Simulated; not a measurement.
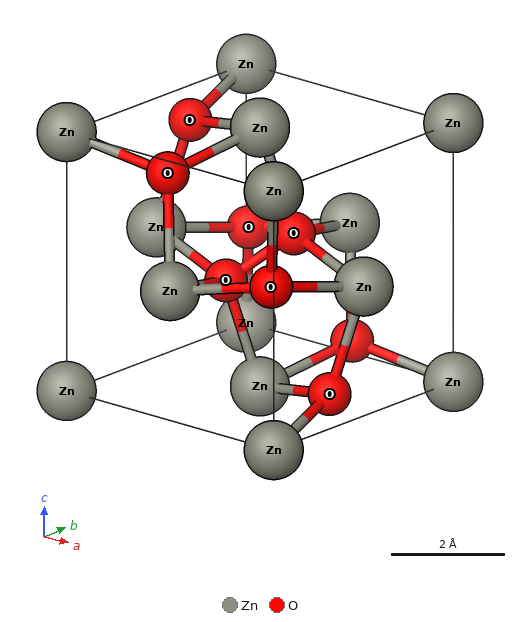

*The input geometry (ball-and-stick view of the cell of the calculation, seen at an oblique angle). An atom can appear more than once, as a periodic image.*

Single-point calculation, with input and output: ZnO₂

ZnO₂ (Pa-3, 12 atoms in the cell), computed with DFT r2SCAN, scalar-relativistic, plane waves, PAW, no spin polarisation.

The structure was made by swapping elements on the sites of another compound; it need not be a known phase. It belongs to a series of runs on one base structure; here: band edges sought over the zone.

### Input
```yaml
crystal:
  lattice:
    - [4.8726648841, 0.0, 0.0]
    - [0.0, 4.8726648841, 0.0]
    - [0.0, 0.0, 4.8726648841]
  atoms:
    - { symbol: Zn, position: [0.5, 0.5, 0.0] }
    - { symbol: Zn, position: [0.5, 0.0, 0.5] }
    - { symbol: Zn, position: [0.0, 0.5, 0.5] }
    - { symbol: Zn, position: [0.0, 0.0, 0.0] }
    - { symbol: O, position: [0.0877262039, 0.9122737961, 0.4122737961] }
    - { symbol: O, position: [0.9122737961, 0.4122737961, 0.0877262039] }
    - { symbol: O, position: [0.4122737961, 0.0877262039, 0.9122737961] }
    - { symbol: O, position: [0.5877262039, 0.5877262039, 0.5877262039] }
    - { symbol: O, position: [0.9122737961, 0.0877262039, 0.5877262039] }
    - { symbol: O, position: [0.0877262039, 0.5877262039, 0.9122737961] }
    - { symbol: O, position: [0.5877262039, 0.9122737961, 0.0877262039] }
    - { symbol: O, position: [0.4122737961, 0.4122737961, 0.4122737961] }
basis:
  ecutwfc: 500
kpoints:
  mp_grid: { grid: [6, 6, 6] }
  band_path: { path: [VBM, CBM], npoints: 2 }
hamiltonian:
  xc: r2scan
scf:
  occupations: { method: gaussian, width: 0.02 }
output:
  forces: true
  stress: true
  eigenvalues: true
checkpoint:
  read: start.run
  write: ck
  compress: false
  write_wavefunctions: false
  write_every: 100000
```

Machine: 2 threads of Arm Neoverse V1, 24 GiB of memory available, shared host.

Run as:
```bash
dft run input.yaml --threads 2 --pin off --max-ram 5120MiB --backend cpu --events-out ev --progress --plain --runs-dir out
```

### What the program printed
```
Engine: dft, aarch64-unknown-linux-gnu
Pseudopotentials: kind: paw
Pseudopotential: Zn, paw, valence charge 12, recommended cutoff 500 eV (meta_gga), Zn.paw
Pseudopotential: O, paw, valence charge 6, recommended cutoff 500 eV (meta_gga), O.paw
Functional definition: r2SCAN
  parameter k0 = 0.174
  parameter k1 = 0.065
  parameter a1 = 4.9479
  exchange = r2scan_x(k0 = k0, k1 = k1, a1 = a1)
  correlation = r2scan_c
Crystal: 12 atoms, lattice volume = 115.691 Å³
Basis set: ecut = 500 eV, 2945 PW (Γ), exchange–correlation on 144×144×144 points (64 copies of the dense FFT grid, shifted against one another)
Bands: 60, of which v1, the nominal top of the filled ones, is band 48 counted from 1 (47 counted from 0)
Symmetry: 24 space group operations
Space group: Pa-3 (ITA 205), of the structure as read, at distance tolerance 4.9e-5 Å
k-points: 24 of 216
Non-local potential: Zn, projectors of the file, l = 0: 2, l = 1: 2, l = 2: 3, l = 3: 1
Non-local potential: O, projectors of the file, l = 0: 2, l = 1: 2, l = 2: 1
PAW form: soft (Blöchl's): semilocal exchange-correlation on the pseudo side does not see the compensation charge
PAW frozen core: Zn, regenerated for the run's functional (the file was generated under x = pbe(κ = 0.804, μ = 0.2195149727645171), c = pbe(β = 0.06672455060314922))
PAW frozen core: O, regenerated for the run's functional (the file was generated under x = pbe(κ = 0.804, μ = 0.2195149727645171), c = pbe(β = 0.06672455060314922))
PAW one-centre angular grid: Zn, 590 points (default); XC on 261 of its mesh's 2673 points in the sphere
PAW one-centre angular grid: O, 302 points (default); XC on 160 Gauss nodes
Initial density: read from a saved state, or passed on in memory by an earlier SCF of this step, an earlier step, the calling program or the single point that the run made first
Initial wavefunctions: pseudopotential atomic-orbital guess
Functional: x = r2scan, c = r2scan; τ floored in thin density (d = 2e-4 eV/Å³)
iter 1 solved again at ethr=9.51e-8 eV; its pass at ethr=3.10e-3 eV (dr2=9.13e-5 eV) is discarded
SCF iter   1: F=—  HF=-17841.192555 eV  |F-HF|=—  |Δ(HF+E_count)|=         —  Δρ=7.71e-7  dr2=4.21e-10  dr2_τ=1.10e-10  ethr=9.51e-8  ⟨swp⟩=3.1  Hψ=9375  notcnv=0
eigensolver tolerance schedule: the retry pair's looser diagonalisation over-reported the residual by 216627.19 of it (diagonalisation noise at an unbounded share of the residual, at the tolerance the schedule requests for it); recorded, not acted on — ethr = c·dr2/N_el stays at c = 1.0e-1
preconditioner: auto → Resta (q_TF=auto, 2.645 Å⁻¹)  ε∞=6.5  [insulator: Δε(μ)=2.898 eV  Ē_g=14.382 eV  σ=0.020 eV  W_gap=1.00  n_scr=32 (ndim 8)  ℏωp=33.8 eV  f_vac=0.003  D(μ)=0.00/eV (n_scr^D=0)  ε∞_Penn≈6.5]
SCF iter   2: F=-17841.192555 eV  HF=-17841.192555 eV  |F-HF|=2.91e-11  |Δ(HF+E_count)|=   4.23e-8  Δρ=4.63e-7  dr2=1.87e-10  dr2_τ=5.53e-11  ethr=1.00e-12  ⟨swp⟩=6.7  Hψ=5638  notcnv=0
SCF 1 converged in 2 iterations: F = -17841.192555 eV  dr2 = 1.87e-10
  greatest PAW one-centre occupation: 0.993 electrons in one spin orbital (limit 2), on the Zn atom at site 2 (counted from 0), in its partial waves of l = 2
NSCF: frozen V_eff on 24 k-points
NSCF: frozen V_eff on 24 k-points
NSCF: frozen V_eff on 24 k-points
NSCF: frozen V_eff on 24 k-points
NSCF: frozen V_eff on 5 k-points
NSCF: frozen V_eff on 3 k-points
NSCF: frozen V_eff on 24 k-points
NSCF: frozen V_eff on 3 k-points
NSCF: frozen V_eff on 5 k-points
NSCF: frozen V_eff on 24 k-points
NSCF: frozen V_eff on 3 k-points
NSCF: frozen V_eff on 1 k-points
NSCF: frozen V_eff on 10 k-points
NSCF: frozen V_eff on 10 k-points
NSCF: frozen V_eff on 3 k-points
SCF converged after 2 iterations
Free energy (F): -17841.192555 eV
Harris-Foulkes:  -17841.192555 eV  (|F-HF|=2.91e-11)
Internal energy: -17841.192555 eV  (E = F + TS)
E sigma→0 (E₀):  -17841.192555 eV
Fermi energy:    9.996162 eV
--- Per-component energies (eV) ---
  E_band       = 108.481113
  E_kinetic    = 1919.736663
  E_local      = -8588.772813  (includes V_loc(G=0)·N_el)
  E_nonlocal   = 2887.238412
  E_hartree    = 3424.621145
  E_xc         = -1071.804181
  E_vxc        = -1044.425017  (∫ρ·V_xc dr)
  E_paw        = -8704.405798  (= ΣΔE_a)
  E_vpaw       = -1979.326760  (= ΣTr[D̂ρ^β])
  E_aug_tail   = 0.007664  (compensation charges beyond the density's cutoff)
  E_vtau       = 64.780725  (kinetic-family band-sum trace: ∫τ·v_τ [+ j·A + Jᵃ·Aᵃ] dr)
  E_ewald      = -7706.827646
  E_core_change = -0.986002  (= ΣΔE_core)
  E_smearing   = -0.000000  (= −TS)
  E_closure    = 0.000000  (closes the sum)
  Σ components = -17841.192555   (vs F -17841.192555, Δ=0.00e0)
--- Forces (eV/Å), atoms counted from 1 ---
  atom   1  Zn     0.00000000    -0.00000000    -0.00000000
  atom   2  Zn     0.00000000    -0.00000000    -0.00000000
  atom   3  Zn     0.00000000    -0.00000000     0.00000000
  atom   4  Zn     0.00000000    -0.00000000     0.00000000
  atom   5  O      0.00794052    -0.00794052    -0.00794052
  atom   6  O     -0.00794052    -0.00794052     0.00794052
  atom   7  O     -0.00794052     0.00794052    -0.00794052
  atom   8  O      0.00794052     0.00794052     0.00794052
  atom   9  O     -0.00794052     0.00794052     0.00794052
  atom  10  O      0.00794052     0.00794052    -0.00794052
  atom  11  O      0.00794052    -0.00794052     0.00794052
  atom  12  O     -0.00794052    -0.00794052    -0.00794052
  max |Σ_I F_I| component: 3.47e-18 eV/Å
--- Stress (GPa, compression-positive) ---
        0.017565       0.000000       0.000000
        0.000000       0.017565       0.000000
        0.000000       0.000000       0.017565
  P = ⅓ Tr σ = 0.0176 GPa (0.176 kbar)
--- Band table (eV; the first three rows and the last of 24) ---
  k-point 0: bands = ["-15.0979", "-14.3448", "-14.3448", "-14.3448", "-8.4351", "-8.4351", "-8.4351", "-8.0459", "0.7247", "0.7247", "0.7247", "0.9013", "1.6893", "1.6893", "1.6893", "2.3969", "2.3969", "2.3969", "2.4810", "2.4810", "2.5837", "2.5837", "3.1754", "3.1754", "3.1754", "3.2540", "3.2540", "3.2540", "3.3756", "3.3756", "3.3867", "3.3867", "3.3867", "3.4110", "3.5970", "3.5970", "3.5970", "3.7467", "3.7467", "3.7467", "5.3754", "5.3754", "5.3754", "8.2506", "8.2506", "8.2506", "8.5473", "8.5473", "12.2505", "12.4714", "12.4714", "12.4714", "12.6655", "16.4460", "16.4460", "16.4460", "19.6950", "19.6950", "19.6950", "20.7081"]
  k-point 1: bands = ["-15.0474", "-14.3944", "-14.3383", "-14.3383", "-8.4462", "-8.4418", "-8.4261", "-8.0913", "0.6763", "0.6907", "0.7416", "0.7508", "1.5821", "1.6306", "1.7656", "2.0844", "2.3593", "2.3817", "2.4355", "2.5001", "2.5770", "2.6809", "2.9058", "3.0516", "3.2038", "3.2293", "3.2456", "3.3603", "3.3798", "3.3841", "3.3856", "3.4212", "3.4241", "3.4416", "3.6342", "3.6680", "3.8517", "3.9332", "3.9434", "4.1996", "5.3373", "5.5848", "5.5983", "8.1038", "8.1241", "8.2506", "8.2522", "8.5168", "11.6929", "12.3658", "12.4536", "12.6583", "13.2508", "16.2341", "16.3739", "16.4336", "19.6590", "19.6765", "19.6827", "19.7043"]
  k-point 2: bands = ["-14.9091", "-14.5311", "-14.3252", "-14.3251", "-8.4652", "-8.4577", "-8.3904", "-8.1996", "0.5008", "0.5013", "0.6410", "0.7425", "1.4930", "1.6628", "1.7423", "1.9000", "2.2220", "2.3132", "2.3506", "2.5408", "2.5584", "2.8156", "2.8314", "2.8319", "3.2164", "3.2168", "3.2341", "3.3091", "3.3840", "3.3852", "3.4087", "3.4712", "3.5424", "3.5627", "3.6761", "3.7135", "4.0103", "4.0654", "4.4795", "4.9699", "5.3943", "6.2003", "6.2460", "7.4512", "7.6793", "7.7378", "8.2748", "8.4363", "11.4754", "12.0646", "12.4393", "12.6015", "14.1283", "15.6664", "16.2459", "16.3608", "19.0378", "19.5908", "19.6691", "19.7736"]
  k-point 23: bands = ["-14.4648", "-14.4648", "-14.4648", "-14.4648", "-8.5770", "-8.5770", "-8.5770", "-8.5770", "0.5703", "0.5703", "0.5703", "0.5703", "1.5672", "1.5672", "1.5672", "1.5672", "1.5684", "1.5684", "1.5684", "1.5684", "3.2625", "3.2625", "3.2625", "3.2625", "3.3077", "3.3077", "3.3077", "3.3077", "3.3837", "3.3837", "3.3837", "3.3837", "4.4042", "4.4042", "4.4042", "4.4042", "5.8884", "5.8884", "5.8884", "5.8884", "6.2212", "6.2212", "6.2212", "6.2212", "6.3933", "6.3933", "6.3933", "6.3933", "12.7480", "12.7480", "12.7480", "12.7480", "16.0699", "16.0699", "16.0699", "16.0699", "16.4580", "16.4580", "16.4580", "16.4580"]
```

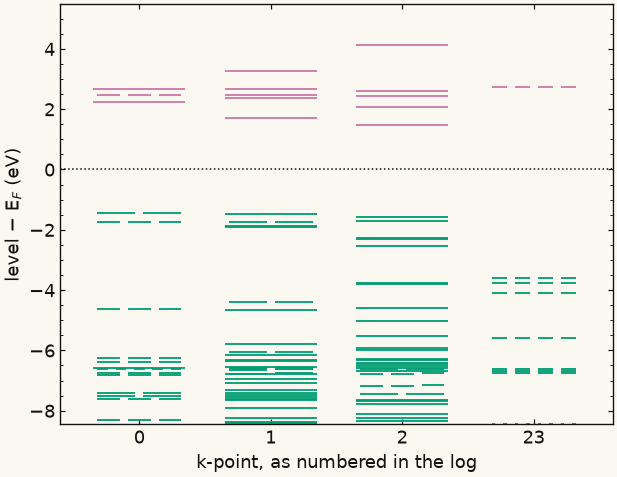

*Kohn–Sham levels near the Fermi level (dotted) at the few k-points that the log prints; levels within 0.02 eV of each other stand side by side.*

Among these points the highest filled and lowest empty levels are 2.93 eV apart; the gap on the full mesh, 2.90 eV, has an edge at a point that isn't printed.

### Results in brief

| quantity | value |
| --- | --- |
| outcome | converged |
| space group (tolerance 0.01 Å) | Pa-3 (205) |
| electrons treated | 96 |
| free energy | −17841.1926 eV |
| Fermi energy | 9.996 eV |
| gap on the k-point mesh | 2.90 eV |
| gap on the band path | 2.88 eV |
| pressure | 0.02 GPa |
| largest force (length of the vector) | 0.014 eV/Å |
| wall time | 40 s (CPU time 78 s) |
| peak memory | 0.64 GiB |
